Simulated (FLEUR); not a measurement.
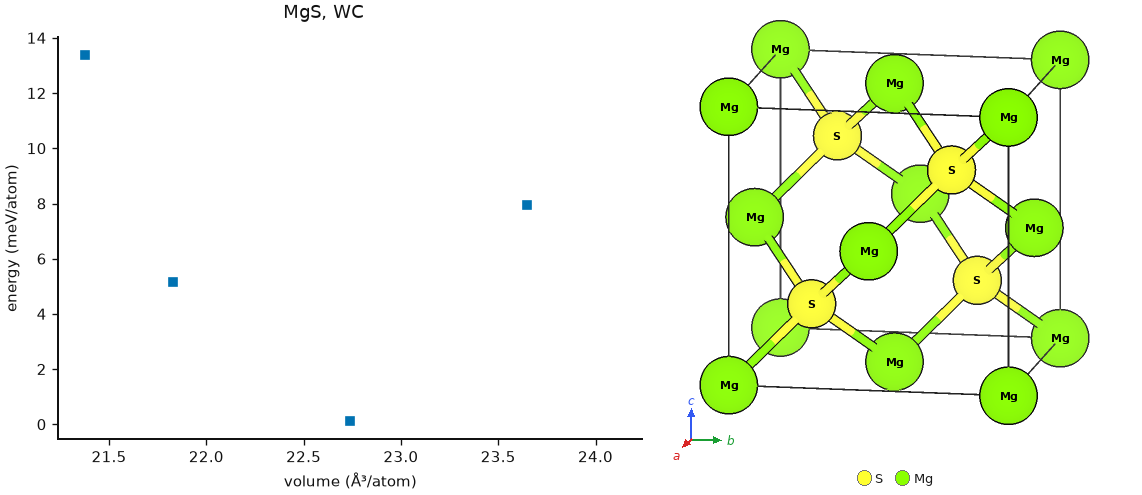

The figure shows the energy against volume for MgS, space group F-43m (No. 216). The conventional cell is drawn beside the plot.

Starting cell:
```yaml
crystal:
  lattice:
    - [0.00000, 2.83312, 2.83312]
    - [2.83312, 0.00000, 2.83312]
    - [2.83312, 2.83312, 0.00000]
  atoms:
    - { symbol: S, position: [0.25000, 0.25000, 0.25000] }
    - { symbol: Mg, position: [0.00000, 0.00000, 0.00000] }
```

Method: all-electron LAPW DFT, no spin polarisation; energies at scaled volumes of the given cell, shape and fractions fixed, counted from the fit's minimum, third-order Birch-Murnaghan fit (FLEUR MaX-R8.1 (later development tree)). Level: WC.

- k mesh: 8×8×8
- occupations: Gaussian
- smearing width: 0.1 eV
- potentials: all electron
- program settings: basis FLAPW, kmax 4 1/bohr

The point at volume 24.10 Å³/atom is left out of the plot. What does the calculation give there?

```
volume (Å³/atom)  energy (meV/atom)
           24.10              15.98
```

Limits of the calculation: small basis for a fit.
